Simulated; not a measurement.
# C_S in MgSc2S4 (Fd-3m), charge −2, part 2 of 2

Aim: the structure, spin and electronic states of C_S in MgSc2S4 (Fd-3m) with charge −2. The model is a cell of 56 host atoms with 1 S taken out and 1 C put in.

Plane-wave PAW DFT, PBEsol; relaxation and single points of a defect supercell at fixed charge in a uniform background.

So far: Set-up; Relaxing the atoms, PBEsol.

## Step 3: Levels and charges at this geometry

Level of this step: plane-wave PAW DFT, PBEsol; single point of a charged defect supercell on the structure relaxed with PBEsol.

The relaxed structure is kept and the sampling changed to a 2×2×2 shifted mesh. This run also reports how far each state near the gap is spread.

The sampling is now a 2×2×2 shifted mesh.

qm2.point/input.yaml

```yaml
crystal:
  checkpoint: "../qm2.relax.run"
  host: checkpoint
total_charge: -2
basis:
  ecutwfc: 420
  xc_grid: 2
hamiltonian:
  xc: pbesol
kpoints:
  mp_grid: { grid: [2, 2, 2], shift: [0.5, 0.5, 0.5] }
scf:
  occupations: { method: fermi_dirac, width: 0.01 }
  max_iter: 60
output:
  forces: true
  eigenvalues: true
  charged_corrections:
    epsilon: 6.61
    static_epsilon: 15.67
    defect_position: [0.383083, 0.616917, 0.616917]
  eigenstates: { localisation: true }
  populations: true
checkpoint:
  read: "../qm2.relax.run"
  write: "../qm2.point.run"
  compress: false
  write_wavefunctions: false
  write_every: 100000
```

On the command line:

```console
$ dft run input.yaml --threads 4 --pin off --max-ram 7536MiB --backend cpu --events-out ev --progress --plain --runs-dir out
```

Numbers of over 12 decimals in the logs are rounded to 6 here.

The program printed:

```text
[...]
crystal.checkpoint: the structure is that of <dir>, a `relax` run, at its step 8: its result, under pbesol at a charge of -2 e; 56 atoms read, 0 with a starting moment; crystal.structure_sha256 for this input is
[...]
Crystal: 56 atoms, lattice volume = 1184.527 Å³
Basis set: ecut = 420 eV, 23031 PW (Γ), exchange–correlation on 144×144×144 points (8 copies of the dense FFT grid, shifted against one another)
Bands: 280, of which v1, the nominal top of the filled ones, is band 224 counted from 1 (223 counted from 0)
Symmetry: 1 space group operations
[...]
k-points: 4 of 8 (time reversal used)
[...]
SCF iter   7: F=-76840.046558 eV  HF=-76840.046558 eV  |F-HF|=5.88e-9  |Δ(HF+E_count)|=   1.08e-7  Δρ=1.20e-6  dr2=3.08e-8  ethr=2.23e-11  ⟨swp⟩=4.8  Hψ=3815  notcnv=0
SCF 1 converged in 7 iterations: F = -76840.046558 eV  dr2 = 3.08e-8
[...]
SCF converged after 7 iterations
Free energy (F): -76840.046558 eV
[...]
Internal energy: -76840.046558 eV  (E = F + TS)
E sigma→0 (E₀):  -76840.046558 eV
Fermi energy:    6.979323 eV
[...]
--- Forces (eV/Å), atoms counted from 1 ---
  atom   1  Mg    -0.00087123    -0.00144584    -0.00609090
  atom   2  Mg    -0.00628118    -0.00518384    -0.00282977
  [... 3 atoms left out ...]
  atom   6  Mg    -0.00100670     0.00331695     0.00332425
  [... 5 atoms left out ...]
  atom  12  Sc    -0.01975600     0.00554079     0.00918278
  atom  13  Sc     0.00023294     0.00049009     0.01062244
  [... 4 atoms left out ...]
  atom  18  Sc    -0.00033110     0.00775885    -0.01060842
  [... 7 atoms left out ...]
  atom  26  C      0.01287784    -0.00790638    -0.00986190
  [... 13 atoms left out ...]
  atom  40  S      0.01190858    -0.00198526     0.00771808
  atom  41  S     -0.01256613    -0.00660460    -0.00361531
  [... 6 atoms left out ...]
  atom  48  S      0.00752023    -0.00309702    -0.00429994
  [... 3 atoms left out ...]
  atom  52  S     -0.00211221     0.00233117    -0.00027534
  [... 2 atoms left out ...]
  atom  55  S      0.00730767     0.00922309    -0.01327751
  [... 1 atom left out ...]
  max |Σ_I F_I| component: 1.36e-5 eV/Å
--- Charged-cell corrections in eV (Makov–Payne, q = -2.000 e, ε = 6.610 of the electrons, 15.670 with the ions) ---
[...]
E_corr1          = +1.168343  (monopole, q²α_M/2εL)
  F Makov-Payne    = n/a  (the rows are of the electrons' constant alone; dft place-levels tells what screens the charge)
[...]
--- Band table (eV) ---
[...]
[... further k-points left out ...]
--- Löwdin populations: 56 sites ---
  site symbol       q [e]
     0     Mg      8.5657
     1     Mg      8.5692
  [... 3 atoms left out ...]
     5     Mg      8.5738
  [... 5 atoms left out ...]
    11     Sc     10.2448
    12     Sc     10.2455
  [... 4 atoms left out ...]
    17     Sc     10.2456
  [... 7 atoms left out ...]
    25      C      5.1614
  [... 13 atoms left out ...]
    39      S      6.7292
    40      S      6.7287
  [... 6 atoms left out ...]
    47      S      6.7384
  [... 3 atoms left out ...]
    51      S      6.7380
  [... 2 atoms left out ...]
    54      S      6.7297
  [... 1 atom left out ...]
  spilling = 0.005157 (of n_electrons = 448.000000)
```

Run time: 53 s. Hardware: 4 threads of Intel Xeon 6975P-C (Granite Rapids), shared host; peak memory 5.4 GiB; 3.2 min of CPU time.

Under PBEsol at a 2×2×2 shifted mesh the largest force component on this structure is 0.02 eV/Å.

From eigenstates.tsv, first k-point; energies on the run's zero. The participation number counts the atoms that a state is spread over, of 56; bands count from 0.

```
spin  band  energy (eV)  occupation  participation  largest share on  share
both   218        5.404        2.00           33.9               S30   0.05
both   219        5.595        2.00           28.8               C26   0.10
both   220        5.644        2.00           36.6               S31   0.05
both   221        5.871        2.00            8.6               C26   0.31
both   222        6.177        2.00            3.5               C26   0.51
both   223        6.258        2.00            4.0               C26   0.47
both   224        7.692        0.00           32.0              Sc11   0.06
both   225        7.818        0.00           20.8              Sc16   0.09
both   226        7.834        0.00           25.3              Sc24   0.07
both   227        7.994        0.00           26.5              Sc23   0.08
both   228        8.029        0.00           25.7              Sc22   0.07
```

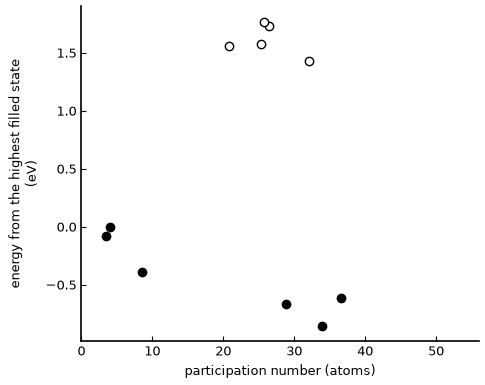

States next to the filling edge at the first k-point: energy against spread. Filled marks are occupied, open marks empty.

Under PBEsol at the first k-point of a 2×2×2 shifted mesh, the highest filled state is spread over 4 of 56 atoms, and the lowest empty one, 1.43 eV above it, is spread over 32 of 56 atoms.

Valence electrons by atom (Löwdin), nearest atoms first, with the excess over far atoms of the same element, which can also hold differences between inequivalent host sites (the log counts sites from 0):

```csv
atom,distance from the centre (Å),electrons,excess
C26,0.25,5.161,-
Mg6,1.89,8.574,0.006
Sc18,2.23,10.246,0.046
Sc13,2.23,10.246,0.046
Sc12,2.23,10.245,0.046
S40,3.49,6.729,0.001
S41,3.50,6.729,0.001
S55,3.50,6.730,0.002
```

From the caveats of place-levels on the PBEsol run of this state at a 2×2×2 shifted mesh, each cut to its opening words:

- charge −2: it parts from the run at its places by a charge that spreads by about 2.6 Å along one vector (1.8 Å or more is wide), by its potential at epsilon 6.61, taken [...]
- charge −2: its displacements don't fall off away from the defect: farther atoms stand 0.02 Å off the host's places

## Step 4: Outcome

```json
{"charge": "−2", "total moment": "none, the run has no spin polarisation", "energy gained in the first finished relaxation of this state as set up": "3.48 eV, from the randomly displaced start", "largest displacement from the ideal sites": "0.55 Å", "neighbours of C26": "Sc 2.11, Sc 2.11, Sc 2.11, Mg 2.14, S 3.29, S 3.29, S 3.29 Å", "move of C26 off its site": "0.26 Å", "highest filled state at the first k-point": "spread over 4 of 56 atoms", "lowest empty state at the first k-point": "1.43 eV above it, spread over 32 of 56 atoms"}
```

At charge −2 the cell relaxes by 3.48 eV from its start (a figure that depends in part on that start) in its first finished relaxation; after the last one (PBEsol) atoms stand up to 0.55 Å from the ideal sites; at the first k-point the highest filled state is spread over 4 of 56 atoms and the lowest empty one lies 1.43 eV above it. place-levels (PBEsol) holds charge −2 at 0 μB, and puts (−1/−2) at 0.77 eV above the valence top, with a gap of 1.46 eV. The energy fell by 3.481 eV from the randomly displaced start; against the sites as typed, Mg6 ends farthest off, by 0.55 Å, once the mean shift is taken out. Against a neutral run at the same places, place-levels reads the difference in charge as wide (2.57 Å where it is widest against the cell, wide from 1.83 Å); the carrier so read can be that of either run. Keep in mind: PBEsol makes the gap too small and tends to spread out bound carriers.

[Logs are printed without paths, hosts, clocks, repeated set-up lines and the standing remarks that a program may print on its own settings, such as how far it seeks lower states.]

[Hosts, paths, dates, database ids (printed as entryN), source tags and the programs' standing remarks are cut or masked in the printed files.]

[A defect's name tells the site on which it was built; relaxed atoms can leave that site.]

[For some hosts the program warned that the k-mesh of the response run may be too coarse for force constants and the static dielectric constant; such warnings are not shown here.]
